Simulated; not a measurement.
# Which phonons couple to the electrons of RhGe

RhGe, orthorhombic, space group Pnma (No. 62), a = 5.631 Å, b = 3.327 Å and c = 6.362 Å. Computed with PBEsol: phonons by linear response on 2 × 4 × 2 wavevectors and couplings interpolated to a 12 × 16 × 8 mesh, at the computed lattice constants.

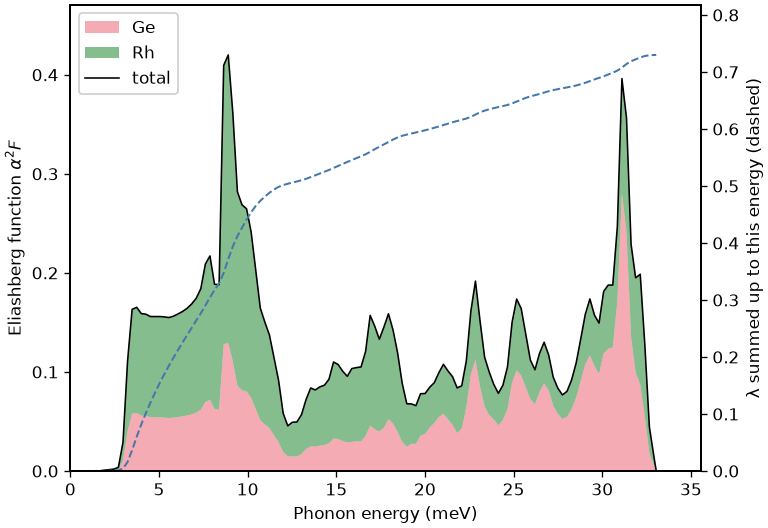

α²F counts the phonons at each energy, weighted by how strongly they scatter electrons at the Fermi level; λ is twice the integral of α²F(ω)/ω. The dashed line ends at λ = 0.73. Half of it comes from phonons under 8.8 meV. Rh accounts for 62 % of λ. The logarithmic mean of the phonon energies, weighted by the coupling, is 9.2 meV. With μ* = 0.1 for the Coulomb repulsion the Allen–Dynes formula turns these numbers into a superconducting transition near 4.2 K, an estimate that depends strongly on λ and μ*. Halving the mesh of the coupling within this run changes λ by 12 %, so it is settled no better than that.

Cost of the run (DFPT phonons and electron-phonon coupling, PBEsol, GeRh, 8 atoms, k-mesh 6×12×6, cutoff 420 eV, q-mesh 2×4×2, dense mesh 12×16×8): 3.7 min of wall time on 1 × NVIDIA GB200 (shared by up to 2 runs) with 16 threads of Arm Neoverse V2, shared host.
